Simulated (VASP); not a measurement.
# FePSe₃: electron bands

FePSe₃ (space group R3̄, No. 148), a = 6.166 Å and c = 19.038 Å. The plot shows bands calculated in VASP with the PBEsol functional and spin–orbit coupling (4 × 4 × 4 k-points). Dots are the computed points. Zero is the Fermi level.

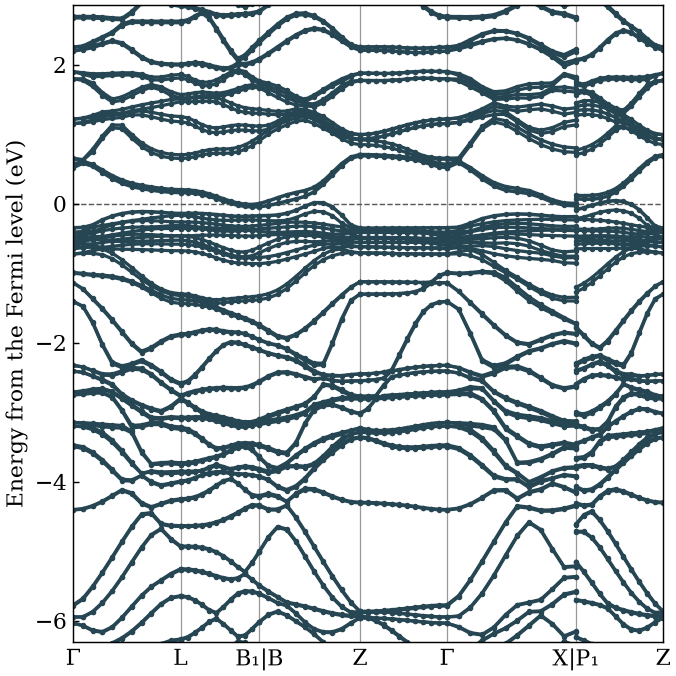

There is no gap: three bands pass through the Fermi level on the path. The bands overlap by only 0.09 eV, and PBEsol tends to make gaps too small, so the real material may have a small gap. The lowest of them runs from −0.35 eV at Z to 0.04 eV between P₁ and Z (about 45 % of the way from P₁). Another, higher up, runs from −0.05 eV between B₁ and L (about 9 % of the way from B₁) to 0.69 eV at Z.

The run (VASP, SCF and bands, PBEsol, spin-orbit, FePSe3, 10 atoms, k-mesh 4×4×4, cutoff 400 eV) took 12 min on 8 MPI ranks of Intel Xeon 6975P-C (Granite Rapids), shared host.
